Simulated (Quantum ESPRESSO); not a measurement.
# Te2Pt (Moncheite): phonons by level of theory, part 2 of 4

Wanted: the same phonon run on Te2Pt (Moncheite) at several levels.

Quantum ESPRESSO 7.5; DFT LDA, scalar-relativistic, plane waves, GBRV ultrasoft pseudopotentials.

So far. Step 2 (A first look): No gap opens on this mesh, so smearing is kept; the start stands at 3.1 GPa. Step 4 (Self-consistent run for the response): The cell stands at -0.16 GPa, close enough for phonons.

The database entry behind the starting cell differs from later determinations by our own check (about 0.4 % short, ideal inner coordinate), so it need not match the best structure at ambient conditions.

### Step 5. Linear response at Γ

At q = 0 one unit cell holds all displacements; symmetry groups them into irreducible representations that are solved one by one. With smeared occupations no response to a homogeneous field can be asked.

Input file ph.in:

```
phonons
&INPUTPH
  prefix       = 'x'
  outdir       = './tmp'
  fildyn       = 'g.dyn'
  tr2_ph       = 1.0d-18
  alpha_mix(1) = 0.4
  nmix_ph      = 8
/
0.000000000000 0.000000000000 0.000000000000
```

Launch:

```sh
$ OMP_NUM_THREADS=1 mpirun -n 4 ph.x -nk 4 -in ph.in > ph.out
```

Output:

```text
[banners, grids, parts of the stress and lines that vanish by symmetry left out]
[banner, memory and clock lines left out]
Program PHONON v.7.5

     ./tmp/x.save/

     IMPORTANT: XC functional enforced from input :
     Exchange-correlation= PZ
                           (   1   1   0   0   0   0   0)
     Any further DFT definition will be discarded
     Please, verify this is what you really want

     G-vector sticks info

     negative rho (up, down):  1.687E-01 0.000E+00
     Reading collected, re-writing distributed wavefunctions in ./tmp/

     Number and degeneracy of irreps per q-point
       N         xq(1)         xq(2)         xq(3)   N irreps
       1   0.000000000   0.000000000   0.000000000       6
        1   2   1   1   2   2

     Calculation of q =    0.0000000   0.0000000   0.0000000

     phonons

     bravais-lattice index     =            4
     lattice parameter (alat)  =       7.6209  a.u.
     unit-cell volume          =     482.2666 (a.u.)^3
     number of atoms/cell      =            3
     number of atomic types    =            2
     kinetic-energy cut-off    =      40.0000  Ry
     charge density cut-off    =     240.0000  Ry
     convergence threshold     =      1.0E-18
     beta                      =       0.4000
     number of iterations used =            8
     Exchange-correlation= PZ
                           (   1   1   0   0   0   0   0)

     celldm(1)=    7.62090  celldm(2)=    0.00000  celldm(3)=    1.25817
     celldm(4)=    0.00000  celldm(5)=    0.00000  celldm(6)=    0.00000

     crystal axes: (cart. coord. in units of alat)
               a(1) = (  1.0000  0.0000  0.0000 )
               a(2) = ( -0.5000  0.8660  0.0000 )
               a(3) = (  0.0000  0.0000  1.2582 )

     reciprocal axes: (cart. coord. in units 2 pi/alat)
               b(1) = (  1.0000  0.5774 -0.0000 )
               b(2) = (  0.0000  1.1547  0.0000 )
               b(3) = (  0.0000 -0.0000  0.7948 )

     Atoms inside the unit cell:

     Cartesian axes

     site n.  atom      mass           positions (alat units)
        1  Te    127.6000   tau(    1) = (   -0.00000    0.57735    0.33503  )
        2  Te    127.6000   tau(    2) = (    0.50000    0.28868    0.92314  )
        3  Pt    195.0840   tau(    3) = (    0.00000    0.00000    0.00000  )

     Computing dynamical matrix for
                    q = (   0.0000000   0.0000000   0.0000000 )

     13 Sym.Ops. (with q -> -q+G )

     G cutoff =  353.0723  (  30341 G-vectors)     FFT grid: ( 40, 40, 48)
     G cutoff =  235.3815  (  16491 G-vectors)  smooth grid: ( 32, 32, 40)

     number of k points=   131  Marzari-Vanderbilt smearing, width (Ry)=  0.0200

     PseudoPot. # 1 for Te read from file:
     ./pseudo/Te.upf
     Pseudo is Ultrasoft + core correction, Zval =  6.0
     Using radial grid of  891 points,  5 beta functions with:
                l(1) =   0
                l(2) =   0
                l(3) =   1
                l(4) =   1
                l(5) =   2
     Q(r) pseudized with  6 coefficients,  rinner =    1.800   1.800   1.800
                                                       1.800   1.800

     PseudoPot. # 2 for Pt read from file:
     ./pseudo/Pt.upf
     Pseudo is Ultrasoft + core correction, Zval = 16.0
     Using radial grid of  985 points,  6 beta functions with:
                l(1) =   0
                l(2) =   0
                l(3) =   1
                l(4) =   1
                l(5) =   2
                l(6) =   2
     Q(r) pseudized with  8 coefficients,  rinner =    1.300   1.300   1.300
                                                       1.300   1.300

     Mode symmetry, D_3d (-3m)  point group:

     Atomic displacements:
     There are    6 irreducible representations

     Representation     1      1 modes -  To be done

     Representation     2      2 modes -  To be done

     Representation     3      1 modes -  To be done

     Representation     4      1 modes -  To be done

     Representation     5      2 modes -  To be done

     Representation     6      2 modes -  To be done

     Alpha used in Ewald sum =   2.3000

     negative rho (up, down):  1.687E-01 0.000E+00

     Representation #   1 mode #   1

     Self-consistent Calculation

     Pert. #  1: Fermi energy shift (Ry) =    -5.1397E-02    -1.6156E-27

      iter #   1   av.it.:   7.1
      thresh= 1.000E-02 alpha_mix =  0.400 |ddv_scf|^2 =  7.191E-06

     Pert. #  1: Fermi energy shift (Ry) =     1.8345E-01    -8.0779E-28

      iter #   2   av.it.:  14.3
      thresh= 2.682E-04 alpha_mix =  0.400 |ddv_scf|^2 =  3.626E-06

     Pert. #  1: Fermi energy shift (Ry) =     9.5795E-03    -1.6156E-27

      iter #   3   av.it.:  14.2
      thresh= 1.904E-04 alpha_mix =  0.400 |ddv_scf|^2 =  2.769E-07

     Pert. #  1: Fermi energy shift (Ry) =     4.3158E-02    -1.6156E-27

      iter #   4   av.it.:  13.8
      thresh= 5.262E-05 alpha_mix =  0.400 |ddv_scf|^2 =  4.386E-09

     Pert. #  1: Fermi energy shift (Ry) =     4.2416E-02    -8.0779E-28

      iter #   5   av.it.:  14.3
      thresh= 6.623E-06 alpha_mix =  0.400 |ddv_scf|^2 =  2.456E-11

     Pert. #  1: Fermi energy shift (Ry) =     4.1801E-02    -8.0779E-28

      iter #   6   av.it.:  13.9
      thresh= 4.956E-07 alpha_mix =  0.400 |ddv_scf|^2 =  5.056E-12

     Pert. #  1: Fermi energy shift (Ry) =     4.1304E-02    -8.0779E-28

      iter #   7   av.it.:  14.9
      thresh= 2.249E-07 alpha_mix =  0.400 |ddv_scf|^2 =  2.772E-14

     Pert. #  1: Fermi energy shift (Ry) =     4.1306E-02    -8.0779E-28

      iter #   8   av.it.:  15.0
      thresh= 1.665E-08 alpha_mix =  0.400 |ddv_scf|^2 =  7.425E-16

     Pert. #  1: Fermi energy shift (Ry) =     4.1309E-02    -8.0779E-28

      iter #   9   av.it.:  14.6
      thresh= 2.725E-09 alpha_mix =  0.400 |ddv_scf|^2 =  5.752E-17

     Pert. #  1: Fermi energy shift (Ry) =     4.1310E-02    -8.0779E-28

      iter #  10   av.it.:  15.2
      thresh= 7.584E-10 alpha_mix =  0.400 |ddv_scf|^2 =  2.414E-18

     Pert. #  1: Fermi energy shift (Ry) =     4.1310E-02    -8.0779E-28

      iter #  11   av.it.:  15.0
      thresh= 1.554E-10 alpha_mix =  0.400 |ddv_scf|^2 =  2.145E-20

     End of self-consistent calculation

     Convergence has been achieved

     Representation #   2 modes #   2   3

     Self-consistent Calculation
      iter #   1   av.it.:   6.2
      thresh= 1.000E-02 alpha_mix =  0.400 |ddv_scf|^2 =  4.946E-08
      iter #   2   av.it.:  14.7
      thresh= 2.224E-05 alpha_mix =  0.400 |ddv_scf|^2 =  7.882E-09
      iter #   3   av.it.:  15.4
      thresh= 8.878E-06 alpha_mix =  0.400 |ddv_scf|^2 =  6.514E-10
[...]
End of self-consistent calculation

     Convergence has been achieved

     Representation #   3 mode #   4

     Self-consistent Calculation
[...]
End of self-consistent calculation

     Convergence has been achieved

     Representation #   4 mode #   5

     Self-consistent Calculation
[...]
End of self-consistent calculation

     Convergence has been achieved

     Representation #   5 modes #   6   7

     Self-consistent Calculation
[...]
End of self-consistent calculation

     Convergence has been achieved

     Representation #   6 modes #   8   9

     Self-consistent Calculation
[...]
iter #   4   av.it.:  15.9
      thresh= 3.035E-06 alpha_mix =  0.400 |ddv_scf|^2 =  2.371E-12
      iter #   5   av.it.:  16.4
      thresh= 1.540E-07 alpha_mix =  0.400 |ddv_scf|^2 =  1.935E-13
      iter #   6   av.it.:  16.2
      thresh= 4.398E-08 alpha_mix =  0.400 |ddv_scf|^2 =  7.648E-15
      iter #   7   av.it.:  16.3
      thresh= 8.745E-09 alpha_mix =  0.400 |ddv_scf|^2 =  1.495E-16
      iter #   8   av.it.:  16.2
      thresh= 1.223E-09 alpha_mix =  0.400 |ddv_scf|^2 =  2.183E-17
      iter #   9   av.it.:  16.2
      thresh= 4.672E-10 alpha_mix =  0.400 |ddv_scf|^2 =  1.209E-18
      iter #  10   av.it.:  16.4
      thresh= 1.100E-10 alpha_mix =  0.400 |ddv_scf|^2 =  1.596E-20

     End of self-consistent calculation

     Convergence has been achieved

     Number of q in the star =    1
     List of q in the star:
          1   0.000000000   0.000000000   0.000000000

     Diagonalizing the dynamical matrix

     q = (    0.000000000   0.000000000   0.000000000 )

 **************************************************************************
     freq (    1) =      -0.159856 [THz] =      -5.332233 [cm-1]
     freq (    2) =      -0.159856 [THz] =      -5.332233 [cm-1]
     freq (    3) =      -0.150508 [THz] =      -5.020417 [cm-1]
     freq (    4) =       3.279633 [THz] =     109.396777 [cm-1]
     freq (    5) =       3.279633 [THz] =     109.396777 [cm-1]
     freq (    6) =       4.731826 [THz] =     157.836721 [cm-1]
     freq (    7) =       4.989212 [THz] =     166.422198 [cm-1]
     freq (    8) =       5.302083 [THz] =     176.858439 [cm-1]
     freq (    9) =       5.302083 [THz] =     176.858439 [cm-1]
 **************************************************************************

     Mode symmetry, D_3d (-3m)  point group:

     freq (   1-   2) =         -5.3  [cm-1]   --> E_u  L_3'       I
     freq (   3-   3) =         -5.0  [cm-1]   --> A_2u L_2'       I
     freq (   4-   5) =        109.4  [cm-1]   --> E_g  L_3        R
     freq (   6-   6) =        157.8  [cm-1]   --> A_1g L_1        R
     freq (   7-   7) =        166.4  [cm-1]   --> A_2u L_2'       I
     freq (   8-   9) =        176.9  [cm-1]   --> E_u  L_3'       I
```

The job ended after 8.5 min (4 MPI ranks of Arm Neoverse V2, shared host; 34 min of CPU time).

Numbers from this step:

| Property | Result |
| --- | --- |
| largest acoustic frequency at the zone centre before the sum rule | -5.33 cm⁻¹ |
| highest optical zone-centre mode (no LO-TO term) | 176.9 cm⁻¹ |
| lowest optical zone-centre mode | 109.4 cm⁻¹ |

The acoustic modes at Γ come out as far as 5.3 cm⁻¹ from zero, where they should vanish, a small numerical error.

### Step 6. Modes with the sum rule

A rigid shift of the crystal must cost nothing, but grids and finite bases break this; the acoustic sum rule is imposed before the matrix is diagonalised again.

Input file dynmat.in:

```
&INPUT
  fildyn = 'g.dyn'
  asr    = 'crystal'
  fileig = 'dynmat.eig'
/
```

Launch:

```sh
$ dynmat.x -in dynmat.in > dynmat.out
```

Output:

```text
[banner, memory and clock lines left out]
Program DYNMAT v.7.5

     Reading Dynamical Matrix from file g.dyn
     ...Force constants read
     ...epsilon and Z* not read (not found on file)
     Acoustic Sum Rule: || Z*(ASR) - Z*(orig)|| =    0.000000E+00
     Acoustic Sum Rule: ||dyn(ASR) - dyn(orig)||=    5.742858E-04
     A direction for q was not specified:TO-LO splitting will be absent

     Polarizability (A^3 units)
     multiply by 1.000000 for Clausius-Mossotti correction
         0.000000    0.000000    0.000000
         0.000000    0.000000    0.000000
         0.000000    0.000000    0.000000

     IR activities are in (D/A)^2/amu units

# mode   [cm-1]    [THz]      IR
    1     -0.00   -0.0000    0.0000
    2     -0.00   -0.0000    0.0000
    3      0.00    0.0000    0.0000
    4    109.40    3.2796    0.0000
    5    109.40    3.2796    0.0000
    6    157.84    4.7318    0.0000
    7    166.42    4.9892    0.0000
    8    176.85    5.3019    0.0000
    9    176.85    5.3019    0.0000

[end of the log left out, with the tail of the file of modes that dynmat.x writes under the same name]
```

Wall time 0.47 s (1 thread).

Read from the output:

| Property | Result |
| --- | --- |
| highest optical zone-centre mode (no LO-TO term) | 176.8 cm⁻¹ |

Unit eigenvectors of the mass-weighted matrix after the sum rule; no LO-TO term. Modes at Γ, with each element's share of the kinetic energy:

```tsv
mode	frequency (cm⁻¹)	symmetry	Te %	Pt %
1	0.0	acoustic	57	43
2	0.0	acoustic	57	43
3	0.0	acoustic	57	43
4	109.4	Eg	100	0
5	109.4	Eg	100	0
6	157.8	A1g	100	0
7	166.4	A2u	43	57
8	176.8	Eu	43	57
9	176.8	Eu	43	57
```

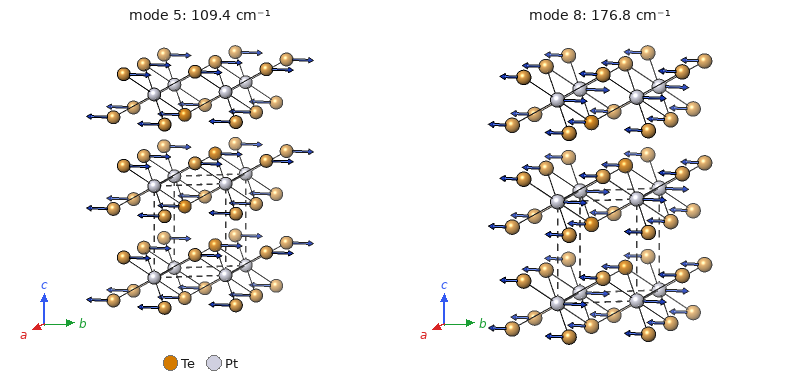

Displacement patterns of modes 5 and 8 at Γ; arrows are exaggerated. 1×1×2 cells are drawn. Some periodic images of atoms are drawn too.

The rule moves no optical mode by more than 0.1 cm⁻¹.

### Step 7. Relaxation, PBE, GBRV ultrasoft

Each level has its own equilibrium cell, and frequencies belong to that cell.

The potential files change with the level, under the same file names as before.

This step: DFT PBE, scalar-relativistic, plane waves, GBRV ultrasoft pseudopotentials (Quantum ESPRESSO 7.5).

Input file relax.in:

```
&CONTROL
  calculation   = 'vc-relax'
  prefix        = 'x'
  outdir        = './tmp'
  pseudo_dir    = './pseudo'
  tprnfor       = .true.
  tstress       = .true.
  forc_conv_thr = 2.0d-05
  etot_conv_thr = 1.0d-07
  nstep         = 40
/
&SYSTEM
  ibrav       = 4
  celldm(1)   = 7.62089643
  celldm(3)   = 1.25816731
  nat         = 3
  ntyp        = 2
  ecutwfc     = 48
  ecutrho     = 288.0
  occupations = 'smearing'
  smearing    = 'mv'
  degauss     = 0.02
/
&ELECTRONS
  conv_thr         = 1.0d-11
  mixing_beta      = 0.7
  electron_maxstep = 100
/
&IONS
/
&CELL
  press_conv_thr = 0.2
/
ATOMIC_SPECIES
 Te    127.6000  Te.upf
 Pt    195.0840  Pt.upf
ATOMIC_POSITIONS crystal
 Te     0.333333333   0.666666667   0.266282634
 Te     0.666666667   0.333333333   0.733717366
 Pt     0.000000000   0.000000000   0.000000000
K_POINTS automatic
 12 12 8 0 0 0
```

Launch:

```sh
$ OMP_NUM_THREADS=1 mpirun -n 4 pw.x -nk 4 -in relax.in > relax.out
```

Output:

```text
[banners, grids, parts of the stress and lines that vanish by symmetry left out]
[banner, memory and clock lines left out]
Program PWSCF v.7.5

[...]
kinetic-energy cutoff     =      48.0000  Ry
     charge density cutoff     =     288.0000  Ry
     scf convergence threshold =      1.0E-11
[...]
energy convergence thresh.=      1.0E-07
     force convergence thresh. =      2.0E-05
     press convergence thresh. =      2.0E-01
     Exchange-correlation=  SLA  PW   PBX  PBC
                           (   1   4   3   4   0   0   0)
[...]
12 Sym. Ops., with inversion, found
[...]
number of k points=   131  Marzari-Vanderbilt smearing, width (Ry)=  0.0200
[...]
End of self-consistent calculation
[...]
the Fermi energy is    11.5285 ev
!    total energy              =    -263.76550655 Ry
[...]
press convergence thresh. =      2.0E-01
     Exchange-correlation=  SLA  PW   PBX  PBC
                           (   1   4   3   4   0   0   0)
[...]
12 Sym. Ops., with inversion, found
[...]
number of k points=   131  Marzari-Vanderbilt smearing, width (Ry)=  0.0200
[...]
c_bands:  1 eigenvalues not converged
[...]
End of self-consistent calculation
[...]
the Fermi energy is    10.1782 ev
!    total energy              =    -263.77258312 Ry
[...]
convergence has been achieved in  16 iterations
[...]
atom    1 type  1   force =     0.00000000   -0.00000000   -0.00001620
     atom    2 type  1   force =    -0.00000000    0.00000000    0.00001620
     atom    3 type  2   force =     0.00000000    0.00000000    0.00000000
     Total force =     0.000023     Total SCF correction =     0.000000
[...]
total   stress  (Ry/bohr**3)                   (kbar)     P=        0.54
[...]
XML data file, charge density, pseudopotentials, collected wavefunctions
```

Run time: 5.3 min. Hardware: 4 MPI ranks.

Relaxation path:

```tsv
step	energy less that of the first step (eV)	largest force (eV/Å)	pressure (GPa)	volume (Å³)
1	0.0000	0.3216	6.53	71.46
2	-0.0670	0.0598	2.30	73.87
3	-0.0792	0.1979	0.42	75.27
4	-0.0823	0.2019	-0.06	75.80
5	-0.0855	0.1715	-0.30	76.25
6	-0.0892	0.1050	-0.38	76.73
7	-0.0919	0.0079	-0.19	77.26
8	-0.0924	0.0326	-0.06	77.30
9	-0.0929	0.0473	0.11	77.31
10	-0.0933	0.0367	0.18	77.32
11	-0.0935	0.0145	0.11	77.37
12	-0.0935	0.0015	0.03	77.42
13	-0.0935	0.0004	0.00	77.44
14	-0.0935	0.0002	0.00	77.44
15	-0.0963	0.0004	0.05	77.44
```

```tsv
conventional cell, symmetrised	before	after	change
a (Å)	4.033	4.103	+1.7 %
b (Å)	4.033	4.103	+1.7 %
c (Å)	5.074	5.313	+4.7 %
volume (Å³/atom)	23.82	25.81	+8.4 %
```

The atoms that moved most (Å, as changes of fractional coordinates times the final cell):

```tsv
atom	dx	dy	dz	length
Te1	0.000	0.000	-0.045	0.045
Te2	0.000	0.000	0.045	0.045
```

The relaxed structure:

```
CELL_PARAMETERS angstrom
4.10261 0.00000 0.00000
-2.05131 3.55297 0.00000
0.00000 0.00000 5.31292
ATOMIC_POSITIONS crystal
Te 0.33333 0.66667 0.25775
Te 0.66667 0.33333 0.74225
Pt 0.00000 0.00000 0.00000
```

Read from the output:

- volume per atom: 25.81 Å³
- pressure: 0.05467 GPa

The volume changes by +8.4 % from the cell with which this run began.

### Step 8. Self-consistent run for the response, PBE, GBRV ultrasoft

Input file scf.in:

```
&CONTROL
  calculation = 'scf'
  prefix      = 'x'
  outdir      = './tmp'
  pseudo_dir  = './pseudo'
  tprnfor     = .true.
  tstress     = .true.
/
&SYSTEM
  ibrav       = 4
  celldm(1)   = 7.75281611
  celldm(3)   = 1.29500831
  nat         = 3
  ntyp        = 2
  ecutwfc     = 40.0
  ecutrho     = 240.0
  occupations = 'smearing'
  smearing    = 'mv'
  degauss     = 0.02
/
&ELECTRONS
  conv_thr         = 1.0d-12
  mixing_beta      = 0.7
  electron_maxstep = 100
/
ATOMIC_SPECIES
 Te    127.6000  Te.upf
 Pt    195.0840  Pt.upf
ATOMIC_POSITIONS crystal
 Te     0.333333333   0.666666667   0.257751994
 Te     0.666666667   0.333333333   0.742248006
 Pt     0.000000000   0.000000000   0.000000000
K_POINTS automatic
 12 12 8 0 0 0
```

Launch:

```sh
$ OMP_NUM_THREADS=1 mpirun -n 4 pw.x -nk 4 -in scf.in > scf.out
```

Output:

```text
[banners, grids, parts of the stress and lines that vanish by symmetry left out]
[banner, memory and clock lines left out]
Program PWSCF v.7.5

[...]
kinetic-energy cutoff     =      40.0000  Ry
     charge density cutoff     =     240.0000  Ry
     scf convergence threshold =      1.0E-12
[...]
Exchange-correlation=  SLA  PW   PBX  PBC
                           (   1   4   3   4   0   0   0)
[...]
12 Sym. Ops., with inversion, found
[...]
number of k points=   131  Marzari-Vanderbilt smearing, width (Ry)=  0.0200
[...]
End of self-consistent calculation
[...]
the Fermi energy is    10.1781 ev
!    total energy              =    -263.77119612 Ry
[...]
convergence has been achieved in  14 iterations
[...]
atom    1 type  1   force =    -0.00000000   -0.00000000    0.00006632
     atom    2 type  1   force =     0.00000000    0.00000000   -0.00006632
     atom    3 type  2   force =     0.00000000   -0.00000000    0.00000000
     Total force =     0.000094     Total SCF correction =     0.000001
[...]
total   stress  (Ry/bohr**3)                   (kbar)     P=       -1.04
[...]
XML data file, charge density, pseudopotentials, collected wavefunctions
```

It took 23 s on 4 MPI ranks; 90 s of CPU time.

This step gave:

```
pressure : -0.1037 GPa
```

### Step 9. Zone-centre response, PBE, GBRV ultrasoft

It starts from a fresh copy of the ground state of step 8.

ph.in is that of step 5.

Launch:

```sh
$ OMP_NUM_THREADS=1 mpirun -n 4 ph.x -nk 4 -in ph.in > ph.out
```

Output:

```text
[banners, grids, parts of the stress and lines that vanish by symmetry left out]
[banner, memory and clock lines left out]
Program PHONON v.7.5

[...]
Exchange-correlation= PBE
                           (   1   4   3   4   0   0   0)
[...]
kinetic-energy cut-off    =      40.0000  Ry
     charge density cut-off    =     240.0000  Ry
     convergence threshold     =      1.0E-18
[...]
Exchange-correlation= PBE
                           (   1   4   3   4   0   0   0)
[...]
q = (   0.0000000   0.0000000   0.0000000 )
     13 Sym.Ops. (with q -> -q+G )
     G cutoff =  365.4016  (  32887 G-vectors)     FFT grid: ( 40, 40, 50)
     G cutoff =  243.6011  (  17861 G-vectors)  smooth grid: ( 32, 32, 45)
     number of k points=   131  Marzari-Vanderbilt smearing, width (Ry)=  0.0200
[...]
Mode symmetry, D_3d (-3m)  point group:
[...]
Representation #   1 mode #   1
[...]
End of self-consistent calculation
[...]
Convergence has been achieved
     Representation #   6 modes #   8   9
[...]
End of self-consistent calculation
     Convergence has been achieved
[...]
q = (    0.000000000   0.000000000   0.000000000 )
[...]
freq (    1) =      -0.081531 [THz] =      -2.719591 [cm-1]
     freq (    2) =      -0.018653 [THz] =      -0.622183 [cm-1]
     freq (    3) =      -0.018653 [THz] =      -0.622183 [cm-1]
     freq (    4) =       3.038018 [THz] =     101.337368 [cm-1]
     freq (    5) =       3.038018 [THz] =     101.337368 [cm-1]
     freq (    6) =       4.268387 [THz] =     142.378061 [cm-1]
     freq (    7) =       4.743264 [THz] =     158.218253 [cm-1]
     freq (    8) =       4.936643 [THz] =     164.668689 [cm-1]
     freq (    9) =       4.936643 [THz] =     164.668689 [cm-1]
[...]
Mode symmetry, D_3d (-3m)  point group:
     freq (   1-   1) =         -2.7  [cm-1]   --> A_2u L_2'       I
     freq (   2-   3) =         -0.6  [cm-1]   --> E_u  L_3'       I
     freq (   4-   5) =        101.3  [cm-1]   --> E_g  L_3        R
     freq (   6-   6) =        142.4  [cm-1]   --> A_1g L_1        R
     freq (   7-   7) =        158.2  [cm-1]   --> A_2u L_2'       I
     freq (   8-   9) =        164.7  [cm-1]   --> E_u  L_3'       I
```

Run time: 9.5 min. Hardware: 4 MPI ranks.

Read from the output:

- largest acoustic frequency at the zone centre before the sum rule: -2.72 cm⁻¹
- highest optical zone-centre mode (no LO-TO term): 164.7 cm⁻¹
- lowest optical zone-centre mode: 101.3 cm⁻¹

The acoustic modes at Γ come out as far as 2.7 cm⁻¹ from zero, where they should vanish, a small numerical error.

(Continued in part 3 of 4.)

[Host names and launcher messages were left out of these logs when they were recorded.]

[Logs are printed without paths, hosts, clocks, repeated set-up lines and the standing remarks that a program may print on its own settings, such as how far it seeks lower states.]

[Hosts, paths, dates, database ids (printed as entryN), source tags and the programs' standing remarks are cut or masked in the printed files.]
